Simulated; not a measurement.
# WNH₂ (doublet): PBE, r2SCAN, PBE0, B3LYP, wB97M-V, B2PLYP over vertical spin and charge gaps, def2-SVP

Aim: run WNH₂ (doublet) with these functionals over vertical spin and charge gaps, and hold them against the top wave-function level at the same points.

Program: an electronic-structure code, Gaussian basis. Level of theory: def2-SVP, all electrons in the functionals, frozen cores in the correlation of double hybrids and RPA. These are calculated values, not measurements.

Plan: PBE, r2SCAN, PBE0, B3LYP, wB97M-V, B2PLYP, at charge 0, doublet; charge 0, quartet; charge 1, singlet; charge 1, triplet.

6 further runs of the same task are left out: 1 for a known fault of the program, 5 set aside as unsound or not needed.

## (1) The geometry

The geometry is a PBE0/def2-TZVP stationary point (not a proven minimum). No spin-orbit coupling is included. Elements past krypton take def2 core potentials.

4 atoms, charge 0, spin multiplicity 2.

Atoms are counted from 1 here; the program's logs count them from 0.

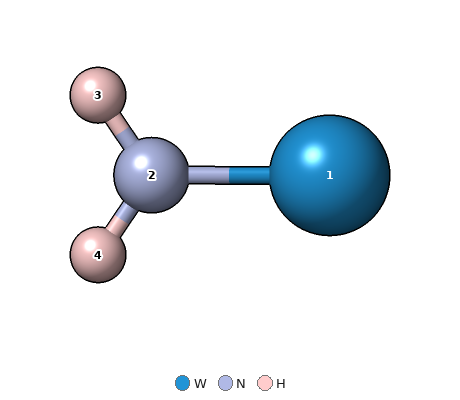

The geometry (tungsten blue, nitrogen light blue, hydrogen pink); atoms are numbered from 1 in the order of the file.

As a file:

```xyz
4
charge 0, multiplicity 2
W     0.00018    0.00000    0.15597
N    -0.00388    0.00000   -1.71859
H     0.01076    0.84270   -2.28291
H     0.01076   -0.84270   -2.28291
```

No dispersion term is added; wB97M-V holds VV10 nonlocal correlation. B3LYP takes the VWN-RPA correlation.

The geometry shown and the zero of energy belong to the point charge 0, doublet. The yardstick, UCCSD(T), and other wave-function levels (R restricted, U unrestricted, valence and pair active spaces) come from earlier runs.

## (2) PBE, charge 0, doublet

The input, in.yaml:

```yaml
crystal:
  periodic: [false, false, false]
  atoms:
    - {symbol: W, position_ang: [0.000177, 0.000000, 0.155971]}
    - {symbol: N, position_ang: [-0.003876, 0.000000, -1.718587]}
    - {symbol: H, position_ang: [0.010760, 0.842704, -2.282909]}
    - {symbol: H, position_ang: [0.010760, -0.842704, -2.282909]}
basis:
  gaussian: {orbitals: def2-SVP}
magnetization: {spin_polarized: true, initial_magnetization: 1}
hamiltonian: {xc: {name: PBE}}
output: {orbitals: {seedname: orbitals}}
```

Command:

```bash
$ dft run in.yaml --threads 1 --pin off --events-out ev --progress --plain --max-ram 2560MiB --backend cpu
```

The program printed (excerpt; [...] marks lines left out):

```text
Functional definition: PBE
  name "PBE"
  cite "Perdew, Burke & Ernzerhof, Phys. Rev. Lett. 77, 3865 (1996) doi:10.1103/PhysRevLett.77.3865"
  parent pbe
[...]
595 factors; their error is unknown
[...]
mean field -3342.45140255 eV, -122.8328234486 hartree, gradient 2.8e-6 eV, S^2 1.849026; 12 other end points of the search recorded, 0 dependent functions left out
reference -3342.45143706 eV, -122.8328247168 hartree; 12, 11 occupied and 44, 45 virtual orbitals, 595 factors
Total energy: -3342.45143706 eV, -122.8328247168 hartree
```

Run time: 24 s. Hardware: 1 thread of AMD EPYC 7R13, shared host.

From the report: ⟨S²⟩ of the determinant 1.849 (pure doublet: 0.75). The determinant is far from a pure spin state, so its energy mixes those of several spin states (harmless only where they are near-degenerate, as at dissociation).

## (3) PBE, charge 0, quartet

Edit in.yaml of step 2 so:

```diff
@@ -9,3 +9,3 @@
   gaussian: {orbitals: def2-SVP}
-magnetization: {spin_polarized: true, initial_magnetization: 1}
+magnetization: {spin_polarized: true, initial_magnetization: 3}
 hamiltonian: {xc: {name: PBE}}
```

Same command.

The program printed (excerpt; [...] marks lines left out):

```text
Functional definition: PBE
  name "PBE"
  cite "Perdew, Burke & Ernzerhof, Phys. Rev. Lett. 77, 3865 (1996) doi:10.1103/PhysRevLett.77.3865"
  parent pbe
[...]
595 factors; their error is unknown
[...]
mean field -3343.04719506 eV, -122.8547184195 hartree, gradient 1.3e-5 eV, S^2 3.796833; 11 other end points of the search recorded, 0 dependent functions left out
reference -3343.04722864 eV, -122.8547196537 hartree; 13, 10 occupied and 43, 46 virtual orbitals, 595 factors
Total energy: -3343.04722864 eV, -122.8547196537 hartree
```

It took 11 s on 1 thread of AMD EPYC 7R13, shared host.

From the report: ⟨S²⟩ of the determinant 3.797 (pure quartet: 3.75).

From charge 0, doublet: -57.5 kJ/mol.

## (4) PBE, charge 1, singlet

Edit in.yaml of step 3 so:

```diff
@@ -9,3 +9,4 @@
   gaussian: {orbitals: def2-SVP}
-magnetization: {spin_polarized: true, initial_magnetization: 3}
+total_charge: 1
+magnetization: {spin_polarized: true, initial_magnetization: 0}
 hamiltonian: {xc: {name: PBE}}
```

Same command.

The program printed (excerpt; [...] marks lines left out):

```text
Functional definition: PBE
  name "PBE"
  cite "Perdew, Burke & Ernzerhof, Phys. Rev. Lett. 77, 3865 (1996) doi:10.1103/PhysRevLett.77.3865"
  parent pbe
[...]
595 factors; their error is unknown
[...]
mean field -3335.48103025 eV, -122.5766669914 hartree, gradient 1.6e-6 eV, S^2 1.930069; 13 other end points of the search recorded, 0 dependent functions left out
reference -3335.48106944 eV, -122.5766684316 hartree; 11, 11 occupied and 45, 45 virtual orbitals, 595 factors
Total energy: -3335.48106944 eV, -122.5766684316 hartree
```

Wall time 23 s (1 thread of AMD EPYC 7R13, shared host).

From the report: ⟨S²⟩ of the determinant 1.930 (pure singlet: 0.00). The determinant is far from a pure spin state, so its energy mixes those of several spin states (harmless only where they are near-degenerate, as at dissociation).

From charge 0, doublet: +672.5 kJ/mol.

## (5) PBE, charge 1, triplet

Edit in.yaml of step 4 so:

```diff
@@ -10,3 +10,3 @@
 total_charge: 1
-magnetization: {spin_polarized: true, initial_magnetization: 0}
+magnetization: {spin_polarized: true, initial_magnetization: 2}
 hamiltonian: {xc: {name: PBE}}
```

Same command.

The program printed (excerpt; [...] marks lines left out):

```text
Functional definition: PBE
  name "PBE"
  cite "Perdew, Burke & Ernzerhof, Phys. Rev. Lett. 77, 3865 (1996) doi:10.1103/PhysRevLett.77.3865"
  parent pbe
[...]
595 factors; their error is unknown
[...]
mean field -3335.87143424 eV, -122.5910140733 hartree, gradient 2.8e-6 eV, S^2 2.918442; 11 other end points of the search recorded, 0 dependent functions left out
reference -3335.87147334 eV, -122.5910155104 hartree; 12, 10 occupied and 44, 46 virtual orbitals, 595 factors
Total energy: -3335.87147334 eV, -122.5910155104 hartree
```

It took 14 s on 1 thread of AMD EPYC 7R13, shared host.

From the report: ⟨S²⟩ of the determinant 2.918 (pure triplet: 2.00). The determinant is far from a pure spin state, so its energy mixes those of several spin states (harmless only where they are near-degenerate, as at dissociation).

From charge 0, doublet: +634.9 kJ/mol.

## (6) r2SCAN, charge 0, doublet

Edit in.yaml of step 5 so:

```diff
@@ -9,5 +9,4 @@
   gaussian: {orbitals: def2-SVP}
-total_charge: 1
-magnetization: {spin_polarized: true, initial_magnetization: 2}
-hamiltonian: {xc: {name: PBE}}
-output: {orbitals: {seedname: orbitals}}
+magnetization: {spin_polarized: true, initial_magnetization: 1}
+hamiltonian: {xc: {name: r2SCAN}}
+output: {forces: true}
```

Same command.

The program printed:

```text
Functional definition: r2SCAN
  name "r2SCAN"
  cite "Furness, Kaplan, Ning, Perdew & Sun, J. Phys. Chem. Lett. 11, 8208 (2020) doi:10.1021/acs.jpclett.0c02405"
  cite "Furness, Kaplan, Ning, Perdew & Sun, J. Phys. Chem. Lett. 11, 9248 (2020) doi:10.1021/acs.jpclett.0c03077"
  parent r2scan
  parameter k0 = 0.174
  parameter k1 = 0.065
  parameter a1 = 4.9479
  exchange = r2scan_x(k0 = k0, k1 = k1, a1 = a1)
  correlation = r2scan_c
595 factors; their error is unknown
mean field evaluation 1: about -3334.2679 eV, gradient 4.2e1 eV
mean field evaluation 2: about -3267.6136 eV, gradient 1.1e2 eV
mean field evaluation 4: about -3342.3930 eV, gradient 1.3e1 eV
mean field evaluation 8: about -3343.3237 eV, gradient 1.7e-1 eV
mean field evaluation 16: about -3343.3764 eV, gradient 2.1e-1 eV
mean field evaluation 32: about -3343.3815 eV, gradient 1.6e-5 eV
mean field evaluation 64: about -3341.2926 eV, gradient 7.9e0 eV
mean field evaluation 96: about -3343.1981 eV, gradient 2.5e0 eV
mean field evaluation 128: about -3343.3102 eV, gradient 8.2e-1 eV
mean field -3343.38147764 eV, -122.8670030780 hartree, gradient 2.2e-8 eV, S^2 2.006883; 10 other end points of the search recorded, 0 dependent functions left out
the calculation of the forces begins
reference -3343.38149636 eV, -122.8670037659 hartree; 12, 11 occupied and 44, 45 virtual orbitals, 595 factors
Total energy: -3343.38149636 eV, -122.8670037659 hartree
Atom 0 at     0.000177     0.000000     0.155971 Å, force    -0.004464    -0.000000     0.266179 eV/Å
Atom 1 at    -0.003876     0.000000    -1.718587 Å, force     0.008640    -0.000000     0.218233 eV/Å
Atom 2 at     0.010760     0.842704    -2.282909 Å, force    -0.002088     0.342481    -0.242206 eV/Å
Atom 3 at     0.010760    -0.842704    -2.282909 Å, force    -0.002088    -0.342481    -0.242206 eV/Å
Dipole moment:    -0.028038     0.000000    -0.282952 e Å
```

Wall time 42 s (1 thread of AMD EPYC 7R13, shared host).

From the report: ⟨S²⟩ of the determinant 2.007 (pure doublet: 0.75). The determinant is far from a pure spin state, so its energy mixes those of several spin states (harmless only where they are near-degenerate, as at dissociation).

## (7) r2SCAN, charge 0, quartet

Edit in.yaml of step 6 so:

```diff
@@ -9,3 +9,3 @@
   gaussian: {orbitals: def2-SVP}
-magnetization: {spin_polarized: true, initial_magnetization: 1}
+magnetization: {spin_polarized: true, initial_magnetization: 3}
 hamiltonian: {xc: {name: r2SCAN}}
```

The command is unchanged.

The program printed:

```text
Functional definition: r2SCAN
  name "r2SCAN"
  cite "Furness, Kaplan, Ning, Perdew & Sun, J. Phys. Chem. Lett. 11, 8208 (2020) doi:10.1021/acs.jpclett.0c02405"
  cite "Furness, Kaplan, Ning, Perdew & Sun, J. Phys. Chem. Lett. 11, 9248 (2020) doi:10.1021/acs.jpclett.0c03077"
  parent r2scan
  parameter k0 = 0.174
  parameter k1 = 0.065
  parameter a1 = 4.9479
  exchange = r2scan_x(k0 = k0, k1 = k1, a1 = a1)
  correlation = r2scan_c
595 factors; their error is unknown
mean field evaluation 1: about -3336.7919 eV, gradient 4.0e1 eV
mean field evaluation 2: about -3286.1253 eV, gradient 1.0e2 eV
mean field evaluation 4: about -3343.4389 eV, gradient 8.2e0 eV
mean field evaluation 8: about -3343.8902 eV, gradient 1.8e-1 eV
mean field evaluation 16: about -3343.8542 eV, gradient 2.5e-3 eV
mean field evaluation 32: about -3343.8542 eV, gradient 1.5e-5 eV
mean field evaluation 64: about -3343.8541 eV, gradient 1.8e-2 eV
mean field evaluation 96: about -3343.7431 eV, gradient 1.1e0 eV
mean field -3343.85419567 eV, -122.8843751449 hartree, gradient 1.4e-5 eV, S^2 3.882174; 9 other end points of the search recorded, 0 dependent functions left out
the calculation of the forces begins
reference -3343.85421358 eV, -122.8843758034 hartree; 13, 10 occupied and 43, 46 virtual orbitals, 595 factors
Total energy: -3343.85421358 eV, -122.8843758034 hartree
Atom 0 at     0.000177     0.000000     0.155971 Å, force    -0.008627    -0.000000     0.220595 eV/Å
Atom 1 at    -0.003876     0.000000    -1.718587 Å, force     0.025745    -0.000000     0.285440 eV/Å
Atom 2 at     0.010760     0.842704    -2.282909 Å, force    -0.008559     0.351509    -0.253018 eV/Å
Atom 3 at     0.010760    -0.842704    -2.282909 Å, force    -0.008559    -0.351509    -0.253018 eV/Å
Dipole moment:     0.003913     0.000000    -0.410953 e Å
```

Wall time 24 s (1 thread of AMD EPYC 7R13, shared host).

From the report: ⟨S²⟩ of the determinant 3.882 (pure quartet: 3.75).

From charge 0, doublet: -45.6 kJ/mol.

## (8) r2SCAN, charge 1, singlet

Edit in.yaml of step 7 so:

```diff
@@ -9,4 +9,4 @@
   gaussian: {orbitals: def2-SVP}
-magnetization: {spin_polarized: true, initial_magnetization: 3}
+total_charge: 1
+magnetization: {spin_polarized: true, initial_magnetization: 0}
 hamiltonian: {xc: {name: r2SCAN}}
-output: {forces: true}
```

The command is unchanged.

The program printed (excerpt; [...] marks lines left out):

```text
Functional definition: r2SCAN
  name "r2SCAN"
  cite "Furness, Kaplan, Ning, Perdew & Sun, J. Phys. Chem. Lett. 11, 8208 (2020) doi:10.1021/acs.jpclett.0c02405"
  cite "Furness, Kaplan, Ning, Perdew & Sun, J. Phys. Chem. Lett. 11, 9248 (2020) doi:10.1021/acs.jpclett.0c03077"
  parent r2scan
[...]
595 factors; their error is unknown
[...]
mean field -3336.47212393 eV, -122.6130890124 hartree, gradient 4.3e-6 eV, S^2 1.950799; 17 other end points of the search recorded, 0 dependent functions left out
reference -3336.47214481 eV, -122.6130897798 hartree; 11, 11 occupied and 45, 45 virtual orbitals, 595 factors
Total energy: -3336.47214481 eV, -122.6130897798 hartree
```

Wall time 26 s (1 thread of AMD EPYC 7R13, shared host).

From the report: ⟨S²⟩ of the determinant 1.951 (pure singlet: 0.00). The determinant is far from a pure spin state, so its energy mixes those of several spin states (harmless only where they are near-degenerate, as at dissociation).

From charge 0, doublet: +666.7 kJ/mol.

## (9) r2SCAN, charge 1, triplet

Edit in.yaml of step 8 so:

```diff
@@ -10,3 +10,4 @@
 total_charge: 1
-magnetization: {spin_polarized: true, initial_magnetization: 0}
+magnetization: {spin_polarized: true, initial_magnetization: 2}
 hamiltonian: {xc: {name: r2SCAN}}
+output: {forces: true}
```

Launched as before.

The program printed:

```text
Functional definition: r2SCAN
  name "r2SCAN"
  cite "Furness, Kaplan, Ning, Perdew & Sun, J. Phys. Chem. Lett. 11, 8208 (2020) doi:10.1021/acs.jpclett.0c02405"
  cite "Furness, Kaplan, Ning, Perdew & Sun, J. Phys. Chem. Lett. 11, 9248 (2020) doi:10.1021/acs.jpclett.0c03077"
  parent r2scan
  parameter k0 = 0.174
  parameter k1 = 0.065
  parameter a1 = 4.9479
  exchange = r2scan_x(k0 = k0, k1 = k1, a1 = a1)
  correlation = r2scan_c
595 factors; their error is unknown
mean field evaluation 1: about -3312.4945 eV, gradient 7.0e1 eV
mean field evaluation 2: about -3131.1080 eV, gradient 1.5e2 eV
mean field evaluation 4: about -3329.9928 eV, gradient 3.4e1 eV
mean field evaluation 8: about -3336.2441 eV, gradient 6.4e-2 eV
mean field evaluation 16: about -3336.4869 eV, gradient 1.3e0 eV
mean field evaluation 32: about -3336.9135 eV, gradient 9.4e-5 eV
mean field evaluation 64: about -3336.2865 eV, gradient 4.3e0 eV
mean field evaluation 96: about -3336.5628 eV, gradient 4.2e-1 eV
mean field -3336.91348009 eV, -122.6293085520 hartree, gradient 1.8e-8 eV, S^2 2.960919; 6 other end points of the search recorded, 0 dependent functions left out
the calculation of the forces begins
reference -3336.91350195 eV, -122.6293093556 hartree; 12, 10 occupied and 44, 46 virtual orbitals, 595 factors
Total energy: -3336.91350195 eV, -122.6293093556 hartree
Atom 0 at     0.000177     0.000000     0.155971 Å, force    -0.017149    -0.000000    -0.622477 eV/Å
Atom 1 at    -0.003876     0.000000    -1.718587 Å, force     0.049117    -0.000000     1.413866 eV/Å
Atom 2 at     0.010760     0.842704    -2.282909 Å, force    -0.015984     0.510734    -0.395694 eV/Å
Atom 3 at     0.010760    -0.842704    -2.282909 Å, force    -0.015984    -0.510734    -0.395694 eV/Å
Dipole moment:     0.009105     0.000000    -0.186116 e Å
```

Wall time 28 s (1 thread of AMD EPYC 7R13, shared host).

From the report: ⟨S²⟩ of the determinant 2.961 (pure triplet: 2.00). The determinant is far from a pure spin state, so its energy mixes those of several spin states (harmless only where they are near-degenerate, as at dissociation).

From charge 0, doublet: +624.1 kJ/mol.

## (10) PBE0, charge 0, doublet

Edit in.yaml of step 9 so:

```diff
@@ -9,5 +9,4 @@
   gaussian: {orbitals: def2-SVP}
-total_charge: 1
-magnetization: {spin_polarized: true, initial_magnetization: 2}
-hamiltonian: {xc: {name: r2SCAN}}
-output: {forces: true}
+magnetization: {spin_polarized: true, initial_magnetization: 1}
+hamiltonian: {xc: {name: PBE0}}
+output: {forces: true, orbitals: {seedname: orbitals}}
```

Launched as before.

The program printed:

```text
Functional definition: PBE0
  name "PBE0"
  cite "Adamo & Barone, J. Chem. Phys. 110, 6158 (1999) doi:10.1063/1.478522"
  cite "Perdew, Burke & Ernzerhof, Phys. Rev. Lett. 77, 3865 (1996) doi:10.1103/PhysRevLett.77.3865"
  parent pbe
  parameter a = 0.25
  parameter kappa = 0.804
  parameter beta = 0.06672455060314922
  exchange = (1 - a)*pbe_x(kappa = kappa, mu = beta*pi^2/3) + a*exact_x
  correlation = pbe_c(beta = beta)
565 factors; integrals over basis functions are off by at most 1.0e-3 eV
mean field evaluation 1: about -3334.2367 eV, gradient 3.8e1 eV
mean field evaluation 2: about -3303.9657 eV, gradient 8.6e1 eV
mean field evaluation 4: about -3340.0309 eV, gradient 4.8e0 eV
mean field evaluation 8: about -3340.2872 eV, gradient 2.1e-1 eV
mean field evaluation 16: about -3341.0859 eV, gradient 9.6e-1 eV
mean field evaluation 32: about -3341.1407 eV, gradient 1.2e-8 eV
mean field evaluation 64: about -3341.1260 eV, gradient 5.8e-2 eV
mean field -3341.14073327 eV, -122.7846572413 hartree, gradient 2.8e-8 eV, S^2 1.899050; 6 other end points of the search recorded, 0 dependent functions left out
the calculation of the forces begins
reference -3341.14075964 eV, -122.7846582103 hartree; 12, 11 occupied and 44, 45 virtual orbitals, 565 factors
Total energy: -3341.14075964 eV, -122.7846582103 hartree
Atom 0 at     0.000177     0.000000     0.155971 Å, force    -0.002352     0.000000    -0.062458 eV/Å
Atom 1 at    -0.003876     0.000000    -1.718587 Å, force    -0.000248    -0.000000     0.446724 eV/Å
Atom 2 at     0.010760     0.842704    -2.282909 Å, force     0.001300     0.270199    -0.192133 eV/Å
Atom 3 at     0.010760    -0.842704    -2.282909 Å, force     0.001300    -0.270199    -0.192133 eV/Å
Dipole moment:    -0.018959     0.000000    -0.256040 e Å
```

It took 14 s on 1 thread of AMD EPYC 7R13, shared host.

From the report: ⟨S²⟩ of the determinant 1.899 (pure doublet: 0.75). The determinant is far from a pure spin state, so its energy mixes those of several spin states (harmless only where they are near-degenerate, as at dissociation).

## (11) PBE0, charge 0, quartet

Edit in.yaml of step 10 so:

```diff
@@ -9,3 +9,3 @@
   gaussian: {orbitals: def2-SVP}
-magnetization: {spin_polarized: true, initial_magnetization: 1}
+magnetization: {spin_polarized: true, initial_magnetization: 3}
 hamiltonian: {xc: {name: PBE0}}
```

Launched as before.

The program printed:

```text
Functional definition: PBE0
  name "PBE0"
  cite "Adamo & Barone, J. Chem. Phys. 110, 6158 (1999) doi:10.1063/1.478522"
  cite "Perdew, Burke & Ernzerhof, Phys. Rev. Lett. 77, 3865 (1996) doi:10.1103/PhysRevLett.77.3865"
  parent pbe
  parameter a = 0.25
  parameter kappa = 0.804
  parameter beta = 0.06672455060314922
  exchange = (1 - a)*pbe_x(kappa = kappa, mu = beta*pi^2/3) + a*exact_x
  correlation = pbe_c(beta = beta)
565 factors; integrals over basis functions are off by at most 1.0e-3 eV
mean field evaluation 1: about -3336.3986 eV, gradient 3.6e1 eV
mean field evaluation 2: about -3313.4335 eV, gradient 7.8e1 eV
mean field evaluation 4: about -3341.5903 eV, gradient 3.9e0 eV
mean field evaluation 8: about -3341.7838 eV, gradient 3.4e-1 eV
mean field evaluation 16: about -3341.7894 eV, gradient 3.4e-3 eV
mean field evaluation 32: about -3341.7894 eV, gradient 2.2e-5 eV
mean field -3341.78935561 eV, -122.8084936726 hartree, gradient 2.2e-6 eV, S^2 3.824715; 5 other end points of the search recorded, 0 dependent functions left out
the calculation of the forces begins
reference -3341.78938102 eV, -122.8084946062 hartree; 13, 10 occupied and 43, 46 virtual orbitals, 565 factors
Total energy: -3341.78938102 eV, -122.8084946062 hartree
Atom 0 at     0.000177     0.000000     0.155971 Å, force    -0.009754     0.000000    -0.081649 eV/Å
Atom 1 at    -0.003876     0.000000    -1.718587 Å, force     0.032169    -0.000000     0.444062 eV/Å
Atom 2 at     0.010760     0.842704    -2.282909 Å, force    -0.011208     0.274579    -0.181206 eV/Å
Atom 3 at     0.010760    -0.842704    -2.282909 Å, force    -0.011208    -0.274579    -0.181206 eV/Å
Dipole moment:     0.005695     0.000000    -0.319490 e Å
```

Wall time 7 s (1 thread of AMD EPYC 7R13, shared host).

From the report: ⟨S²⟩ of the determinant 3.825 (pure quartet: 3.75).

From charge 0, doublet: -62.6 kJ/mol.

## (12) PBE0, charge 1, singlet

Edit in.yaml of step 11 so:

```diff
@@ -9,4 +9,5 @@
   gaussian: {orbitals: def2-SVP}
-magnetization: {spin_polarized: true, initial_magnetization: 3}
+total_charge: 1
+magnetization: {spin_polarized: true, initial_magnetization: 0}
 hamiltonian: {xc: {name: PBE0}}
-output: {forces: true, orbitals: {seedname: orbitals}}
+output: {orbitals: {seedname: orbitals}}
```

Same command.

The program printed (excerpt; [...] marks lines left out):

```text
Functional definition: PBE0
  name "PBE0"
  cite "Adamo & Barone, J. Chem. Phys. 110, 6158 (1999) doi:10.1063/1.478522"
  cite "Perdew, Burke & Ernzerhof, Phys. Rev. Lett. 77, 3865 (1996) doi:10.1103/PhysRevLett.77.3865"
  parent pbe
[...]
635 factors; their error is unknown
[...]
mean field -3334.21595959 eV, -122.5301765021 hartree, gradient 1.8e-6 eV, S^2 1.960545; 9 other end points of the search recorded, 0 dependent functions left out
reference -3334.21598916 eV, -122.5301775888 hartree; 11, 11 occupied and 45, 45 virtual orbitals, 635 factors
Total energy: -3334.21598916 eV, -122.5301775888 hartree
```

It took 19 s on 1 thread of AMD EPYC 7R13, shared host.

From the report: ⟨S²⟩ of the determinant 1.961 (pure singlet: 0.00). The determinant is far from a pure spin state, so its energy mixes those of several spin states (harmless only where they are near-degenerate, as at dissociation).

From charge 0, doublet: +668.1 kJ/mol.

(Continued in part 2 of 3.)
